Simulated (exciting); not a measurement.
# Y2CN2O2: the O K edge from the Bethe–Salpeter equation, part 2 of 3

Wanted: the near-edge spectrum and the bound core excitons at the O K edge of Y2CN2O2.

exciting sodium; X-ray absorption, core-level Bethe-Salpeter equation, exchange and statically screened direct term, Tamm-Dancoff, all-electron LAPW+lo LDA.

So far. Step 3 (A richer basis for the empty states): Against the first ground state the total energy moves by -3 meV an atom and the gap by 0.00 eV.

## (4) Screening, kernels and BSE for O atom 3

The absorber has 3 Y at 2.22 Å and 1 Y at 2.29 Å (distorted tetrahedral, site symmetry 3m).

Contents of input.xml:

```
<input>
  <title>Y2CN2O2</title>
  <structure speciespath="." autormt="false" epslat="1.0e-5">
    <crystal>
      <basevect>6.9900763293 0.0000000000 0.0000000000</basevect>
      <basevect>-3.4950381646 6.0535836756 0.0000000000</basevect>
      <basevect>0.0000000000 0.0000000000 15.4368990958</basevect>
    </crystal>
    <species speciesfile="Y.xml" rmt="1.706">
      <atom coord="0.6666666667 0.3333333333 0.3224803200"/>
      <atom coord="0.3333333333 0.6666666667 0.6775196800"/>
    </species>
    <species speciesfile="O.xml" rmt="1.630">
      <atom coord="0.6666666667 0.3333333333 0.6033406700"/>
      <atom coord="0.3333333333 0.6666666667 0.3966593300"/>
    </species>
    <species speciesfile="N.xml" rmt="1.124">
      <atom coord="0.0000000000 0.0000000000 0.8498500600"/>
      <atom coord="0.0000000000 0.0000000000 0.1501499400"/>
    </species>
    <species speciesfile="C.xml" rmt="1.124">
      <atom coord="0.0000000000 0.0000000000 0.0000000000"/>
    </species>
  </structure>
  <groundstate do="skip" xctype="LDA_PW" ngridk="5 5 2" rgkmax="6.5" gmaxvr="15" nempty="8" swidth="0.001" maxscl="100" epsengy="1e-5"/>
  <xs xstype="BSE" ngridk="4 4 2" ngridq="4 4 2" vkloff="0.097 0.273 0.493" rgkmax="6.5" nempty="48" gqmax="3" lmaxapwwf="5" lmaxemat="2" broad="0.01654" tevout="true">
    <energywindow intv="18.061 19.678" points="439"/>
    <screening screentype="full" nempty="73"/>
    <BSE xas="true" xasspecies="2" xasatom="1" xasedge="K" bsetype="singlet" nstlxas="1 44"/>
    <qpointset>
      <qpoint>0 0 0</qpoint>
    </qpointset>
    <plan>
      <doonly task="xsgeneigvec"/>
      <doonly task="writepmatxs"/>
      <doonly task="scrgeneigvec"/>
      <doonly task="scrwritepmat"/>
      <doonly task="screen"/>
      <doonly task="scrcoulint"/>
      <doonly task="exccoulint"/>
    </plan>
  </xs>
</input>
```

Contents of input.xml for the last start (plan only):

```
  <plan>
    <doonly task="bse"/>
  </plan>
```

Command:

```console
$ OMP_NUM_THREADS=1 mpirun -n 4 exciting
$ OMP_NUM_THREADS=4 exciting
```

Numbers of over 12 decimals in the logs are rounded to 6 here.

The program printed:

```text
| EXCITING SODIUM started for task xsgeneigvec ( 301)                          =
One-shot GS runs for BSE calculations
One-shot GS runs for k+qmt/2 grids
Info(xsgeneigvec): Generating eigenvectors for Q-point      1
Info(xsgeneigvec): Generation of eigenvectors finished
| EXCITING SODIUM started for task writepmatxs ( 320)                          =
Info(writepmatxs): Momentum matrix elements finished
| EXCITING SODIUM started for task scrgeneigvec ( 401)                         =
One-shot GS runs for BSE calculations
One-shot GS runs for k+qmt/2 grids
Info(xsgeneigvec): Generating eigenvectors for Q-point      1
Using screening GS parameters.
Info(xsgeneigvec): Generation of eigenvectors finished
| EXCITING SODIUM started for task scrwritepmat ( 420)                         =
Info(writepmatxs): Momentum matrix elements finished
Info(scrwritepmat): Momentum matrix elements for screening finished
| EXCITING SODIUM started for task screen ( 430)                               =
Info(screenlauncher): Calculating screening for unshifted q-grid.
Info(screenlauncher): Number of q points:       8
Info(screenlauncher): lowest (partially)  unoccupied state:     25
Info(screenlauncher): highest (partially) occupied state  :     24
Info(screenlauncher): number of occupied states considered:   24
Info(screenlauncher): number of unoccupied states considered:   74
Info(screenlauncher): Starting loop over q-points
Info(screenlauncher): Screening for unshifted q-grid finished
Info(screenlauncher): Screening finished
| EXCITING SODIUM started for task scrcoulint ( 440)                           =
Info(scrcoulintlauncher): Setting up screened Coulomb interaction matrix W.
Info(scrcoulintlauncher): Using momentum transfer vectors from list :   1 to  1
Info(scrcoulintlauncher): Calculating screened Coulomb interaction matrix W
Info(scrcoulintlauncher): Momentum transfer list index: iqmt=  1
Info(scrcoulintlauncher): Momentum transfer: vqmtl=   0.000   0.000   0.000
Info(scrcoulintlauncher): Calculating RR block of W
Info(scrcoulint): Inspecting occupations...
Info(setranges_modxs): Number of non-reduced k-points:       32
Info(setranges_modxs): Number of states considered:       73
Info(setranges_modxs): Number of (partially) occupied states:        2
Info(setranges_modxs): Highest (partially) occupied states:       24
Info(setranges_modxs): Number of (partially) unoccupied states:       49
Info(setranges_modxs): Lowest (partially) unoccupied states:       25
Info(scrcoulint): Selecting transitions...
Info(select_transitions): Inspecting transitions in the  band interval:
  lowest occupied state:   1
  highest occupied state:   2
  lowest unoccupied state:  25
  highest unoccupied state:  68
  Opening gap with a scissor of:      0.000/H      0.000/eV
Info(select_transitions): Number of participating transitions:    2816
Info(scrcoulint): Size of file SCCLI will be about     0.060928 GB
Info(scrcoulint): Using q-grid
Info(scrcoulint): Number of reduced q-points:      8
Info(scrcoulint): Number of non-reduced q-points:     32
Info(scrcoulint): Calculating W(G1,G2,qr) fourier coefficients
Info(scrcoulint): Calculating W matrix elements
Info(scrcoulintlauncher): Screened coulomb interaction finished for iqmt=   1
| EXCITING SODIUM started for task exccoulint ( 441)                           =
Info(exccoulintlauncher): Setting up exchange interaction matrix V.
Info(exccoulintlauncher): Using momentum transfer vectors from list :   1 to  1
Info(exccoulintlauncher):Calculating exchange interaction matrix V
Info(exccoulintlauncher): Momentum transfer list index: iqmt=  1
Info(exccoulintlauncher): Momentum transfer: vqmtl=   0.000   0.000   0.000
Info(exccoulintlauncher): Calculating RR block of V
Info(exccoulint): Inspecting occupations...
Info(setranges_modxs): Number of non-reduced k-points:       32
Info(setranges_modxs): Number of states considered:       73
Info(setranges_modxs): Number of (partially) occupied states:        2
Info(setranges_modxs): Highest (partially) occupied states:       24
Info(setranges_modxs): Number of (partially) unoccupied states:       49
Info(setranges_modxs): Lowest (partially) unoccupied states:       25
Info(exccoulint): Selecting transitions...
Info(select_transitions): Inspecting transitions in the  band interval:
  lowest occupied state:   1
  highest occupied state:   2
  lowest unoccupied state:  25
  highest unoccupied state:  68
  Opening gap with a scissor of:      0.000/H      0.000/eV
Info(select_transitions): Number of participating transitions:    2816
Info(exccoulint): Size of file EXCLI will be about     0.060928 GB
Info(exccoulint): Generating plane wave matrix elements for momentum transfer iqmt=   1
  Timing (in seconds)	   :     408.360
Info(exccoulint): Generating V matrix elements
Info(exccoulint): Zeroing Coulomb potential at G+qmt index:  1
Info(exccoulintlauncher): Exchange interaction finished for iqmt=   1
| EXCITING SODIUM started for task bse ( 445)                                  =
Info(bselauncher): Init time:    0.833877
Info(bselauncher): Setting up and diagonalizing BSE Hamiltonian.
Info(bselauncher): Using momentum transfer vectors from list :   1 to  1
Info(bselauncher): Distributing qmt-points over   1 processes.
Info(bselauncher): BSE type: singlet
Info(bselauncher): Momentum transfer list index: iqmt=  1
Info(bselauncher): Momentum transfer: vqmtl=   0.000   0.000   0.000
Info(bse): Inspecting occupations...
Info(setranges_modxs): Number of non-reduced k-points:       32
Info(setranges_modxs): Number of states considered:       73
Info(setranges_modxs): Number of (partially) occupied states:        2
Info(setranges_modxs): Highest (partially) occupied states:       24
Info(setranges_modxs): Number of (partially) unoccupied states:       49
Info(setranges_modxs): Lowest (partially) unoccupied states:       25
Info(select_transitions): Inspecting transitions in the  band interval:
  lowest occupied state:   1
  highest occupied state:   2
  lowest unoccupied state:  25
  highest unoccupied state:  68
  Opening gap with a scissor of:      0.000/H      0.000/eV
Info(select_transitions): Number of participating transitions:    2816
Info(bse): Selecting transitions...
Info(bse):bsegap (eV):   503.696225
Info(bse): Assembling BSE matrix
  RR/RA blocks of global BSE-Hamiltonian:
  Size of the Hamiltonian:    2816
  Number of k-points:      32
  Distributing matrix to   1 processes
  Local matrix shape   2816 x  2816
Info(bse): max local RAM needed for BSE matrices ~     0.118164 GB
Info(setup_bse_block): Setting up RR part of hamiltonian
Info(setup_bse_block): Singlet spin state
Info(bse): Diagonalizing RR Hamiltonian (TDA)
Info(bse): Invoking Lapack routine ZHEEVR
      2816 eigen solutions found in the interval:
         i1=       1 i2=    2816
Info(bse): Writing excition energies and oscillator strengths to text file.
Info(makespectrum_dist): Making spectrum using formula for coupling with time reversed AR basis.
Info(makespectrum_dist): Using formalism for vanishing momentum transfer.
Info(writederived): Writing quantities derived from the macroscopic dielectric function.
Info(bselauncher): Spectrum finished for iqmt=  1
Info(bselauncher): All done for BSE type singlet
```

It took 21 min on 4 MPI ranks of Arm Neoverse V2, shared host.

Wall time by task: xsgeneigvec 1.8 min, writepmatxs 7.7 s, scrgeneigvec 1.8 min, scrwritepmat 11 s, screen 3.2 min, scrcoulint 6.7 min, exccoulint 6.9 min, bse 13 s.

The O K spectrum of O atom 3 (energy from the Kohn–Sham onset, core level to the lowest empty state found on the meshes used, 503.46 eV; the ground-state mesh sets it, and the shifted mesh has its lowest transition 0.23 eV above it; Im ε scaled to the maximum of the singlet run; cut below the end of the band set):

```csv
E (eV),isotropic,ε ⊥ c,ε ∥ c
-5.0,0.02,0.02,0.02
-4.0,0.03,0.03,0.03
-3.0,0.06,0.06,0.05
-2.0,0.14,0.16,0.11
-1.0,0.77,0.94,0.43
0.0,0.65,0.51,0.94
1.0,0.54,0.52,0.58
2.0,0.59,0.51,0.75
3.0,0.57,0.60,0.51
4.0,0.54,0.67,0.27
5.0,0.36,0.42,0.24
6.0,0.35,0.31,0.43
7.0,0.27,0.26,0.31
8.0,0.29,0.27,0.32
9.0,0.34,0.34,0.35
10.0,0.34,0.34,0.33
11.0,0.30,0.31,0.26
12.0,0.35,0.29,0.48
13.0,0.23,0.20,0.29
14.0,0.21,0.20,0.22
15.0,0.16,0.17,0.15
16.0,0.14,0.15,0.11
17.0,0.19,0.23,0.11
18.0,0.18,0.21,0.11
19.0,0.18,0.20,0.14
20.0,0.14,0.13,0.15
```

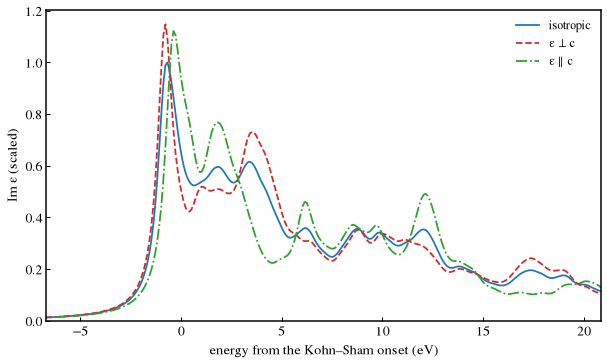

The O K edge of O atom 3.

Maxima (height): -0.7 eV (1.00), 1.8 eV (0.60), 3.4 eV (0.62), 6.1 eV (0.36), 8.7 eV (0.36), 9.9 eV (0.34) and 12.1 eV (0.35); 1 lower ones aren't listed.

The Hamiltonian has 2816 rows. The lowest groups of eigenvalues and the brightest ones, on the scale above (the program counts from the shifted mesh's onset, 0.23 eV higher). Core spinors bring spin-forbidden partners, so dark means forbidden by spin or by symmetry, and the shifted mesh splits states that symmetry would keep together:

```csv
energy (eV),states within 10 meV,relative strength
-0.827,1,dark
-0.815,1,dark
-0.800,1,0.97
-0.787,1,1.00
-0.476,1,dark
-0.465,1,0.36
-0.370,1,0.45
3.744,4,0.10
6.171,4,0.21
12.119,2,0.11
```

## (5) Independent particles

input.xml, as its differences from that of step 4:

```diff
@@ -28,3 +28,3 @@
     <screening screentype="full" nempty="73"/>
-    <BSE xas="true" xasspecies="2" xasatom="1" xasedge="K" bsetype="singlet" nstlxas="1 44"/>
+    <BSE xas="true" xasspecies="2" xasatom="1" xasedge="K" bsetype="IP" nstlxas="1 44"/>
     <qpointset>
@@ -33,9 +33,3 @@
     <plan>
-      <doonly task="xsgeneigvec"/>
-      <doonly task="writepmatxs"/>
-      <doonly task="scrgeneigvec"/>
-      <doonly task="scrwritepmat"/>
-      <doonly task="screen"/>
-      <doonly task="scrcoulint"/>
-      <doonly task="exccoulint"/>
+      <doonly task="bse"/>
     </plan>
```

Command:

```console
$ OMP_NUM_THREADS=4 exciting
```

The program printed:

```text
| EXCITING SODIUM started for task bse ( 445)                                  =
Info(bselauncher): Init time:    0.846381
Info(bselauncher): Setting up and diagonalizing BSE Hamiltonian.
Info(bselauncher): Using momentum transfer vectors from list :   1 to  1
Info(bselauncher): Distributing qmt-points over   1 processes.
Info(bselauncher): BSE type: IP
Info(bselauncher): Momentum transfer list index: iqmt=  1
Info(bselauncher): Momentum transfer: vqmtl=   0.000   0.000   0.000
Info(bse): Inspecting occupations...
Info(setranges_modxs): Number of non-reduced k-points:       32
[...]
highest unoccupied state:  68
  Opening gap with a scissor of:      0.000/H      0.000/eV
Info(select_transitions): Number of participating transitions:    2816
Info(bse): Selecting transitions...
Info(bse):bsegap (eV):   503.696225
Info(bse): IP requested, nothing much to do
Info(bse): Writing excition energies and oscillator strengths to text file.
Info(makespectrum_dist): Making spectrum using formula for coupling with time reversed AR basis.
Info(makespectrum_dist): Using formalism for vanishing momentum transfer.
Info(writederived): Writing quantities derived from the macroscopic dielectric function.
Info(bselauncher): Spectrum finished for iqmt=  1
Info(bselauncher): All done for BSE type IP
```

The job ended after 1.5 s (4 threads).

Maxima (height): 0.9 eV (0.43), 4.1 eV (0.46), 5.6 eV (0.57), 10.9 eV (0.39) and 13.5 eV (0.49); 3 lower ones aren't listed. The spectrum differs from the singlet run by 59 % r.m.s. Moving the earlier curve by +2.1 eV leaves 34 %. The highest maximum lies at 5.6 eV (0.57), against -0.7 eV (1.00).

## (6) Exchange alone

input.xml, as its differences from that of step 5:

```diff
@@ -28,3 +28,3 @@
     <screening screentype="full" nempty="73"/>
-    <BSE xas="true" xasspecies="2" xasatom="1" xasedge="K" bsetype="IP" nstlxas="1 44"/>
+    <BSE xas="true" xasspecies="2" xasatom="1" xasedge="K" bsetype="RPA" nstlxas="1 44"/>
     <qpointset>
```

Command:

```console
$ OMP_NUM_THREADS=4 exciting
```

The program printed:

```text
| EXCITING SODIUM started for task bse ( 445)                                  =
Info(bselauncher): Init time:    0.839104
Info(bselauncher): Setting up and diagonalizing BSE Hamiltonian.
Info(bselauncher): Using momentum transfer vectors from list :   1 to  1
Info(bselauncher): Distributing qmt-points over   1 processes.
Info(bselauncher): BSE type: RPA
Info(bselauncher): Momentum transfer list index: iqmt=  1
Info(bselauncher): Momentum transfer: vqmtl=   0.000   0.000   0.000
Info(bse): Inspecting occupations...
Info(setranges_modxs): Number of non-reduced k-points:       32
[...]
Info(setup_bse_block): Setting up RR part of hamiltonian
Info(setup_bse_block): Using RPA approximation
Info(bse): Diagonalizing RR Hamiltonian (TDA)
Info(bse): Invoking Lapack routine ZHEEVR
      2816 eigen solutions found in the interval:
         i1=       1 i2=    2816
Info(bse): Writing excition energies and oscillator strengths to text file.
Info(makespectrum_dist): Making spectrum using formula for coupling with time reversed AR basis.
Info(makespectrum_dist): Using formalism for vanishing momentum transfer.
Info(writederived): Writing quantities derived from the macroscopic dielectric function.
Info(bselauncher): Spectrum finished for iqmt=  1
Info(bselauncher): All done for BSE type RPA
```

Wall time 14 s (4 threads).

Maxima (height): 0.9 eV (0.41), 1.5 eV (0.40), 4.2 eV (0.46), 5.7 eV (0.56) and 13.5 eV (0.49); 4 lower ones aren't listed. The spectrum differs from the independent-particle run by 2 % r.m.s.

## (7) Direct term alone

input.xml, as its differences from that of step 6:

```diff
@@ -28,3 +28,3 @@
     <screening screentype="full" nempty="73"/>
-    <BSE xas="true" xasspecies="2" xasatom="1" xasedge="K" bsetype="RPA" nstlxas="1 44"/>
+    <BSE xas="true" xasspecies="2" xasatom="1" xasedge="K" bsetype="triplet" nstlxas="1 44"/>
     <qpointset>
```

Command:

```console
$ OMP_NUM_THREADS=4 exciting
```

The program printed:

```text
| EXCITING SODIUM started for task bse ( 445)                                  =
Info(bselauncher): Init time:    0.845395
Info(bselauncher): Setting up and diagonalizing BSE Hamiltonian.
Info(bselauncher): Using momentum transfer vectors from list :   1 to  1
Info(bselauncher): Distributing qmt-points over   1 processes.
Info(bselauncher): BSE type: triplet
Info(bselauncher): Momentum transfer list index: iqmt=  1
Info(bselauncher): Momentum transfer: vqmtl=   0.000   0.000   0.000
Info(bse): Inspecting occupations...
[...]
Info(setup_bse_block): Setting up RR part of hamiltonian
Info(setup_bse_block): Triplet spin state
Info(bse): Diagonalizing RR Hamiltonian (TDA)
Info(bse): Invoking Lapack routine ZHEEVR
      2816 eigen solutions found in the interval:
         i1=       1 i2=    2816
Info(bse): Writing excition energies and oscillator strengths to text file.
Info(makespectrum_dist): Making spectrum using formula for coupling with time reversed AR basis.
Info(makespectrum_dist): Using formalism for vanishing momentum transfer.
Info(writederived): Writing quantities derived from the macroscopic dielectric function.
Info(bselauncher): Spectrum finished for iqmt=  1
Info(bselauncher): All done for BSE type triplet
```

It took 14 s on 4 threads.

Maxima (height): -0.8 eV (1.05), 1.8 eV (0.60), 3.3 eV (0.61), 6.1 eV (0.35) and 8.7 eV (0.35); 3 lower ones aren't listed. The spectrum differs from the singlet run by 3 % r.m.s. The highest maximum lies at -0.8 eV (1.05), against -0.7 eV (1.00).

(Part 2 of 3 ends here.)

[Banner, clock and machine lines of the logs are left out without a mark of their own.]

[Logs are printed without paths, hosts, clocks, repeated set-up lines and the standing remarks that a program may print on its own settings, such as how far it seeks lower states.]

[Hosts, paths, dates, database ids (printed as entryN), source tags and the programs' standing remarks are cut or masked in the printed files.]
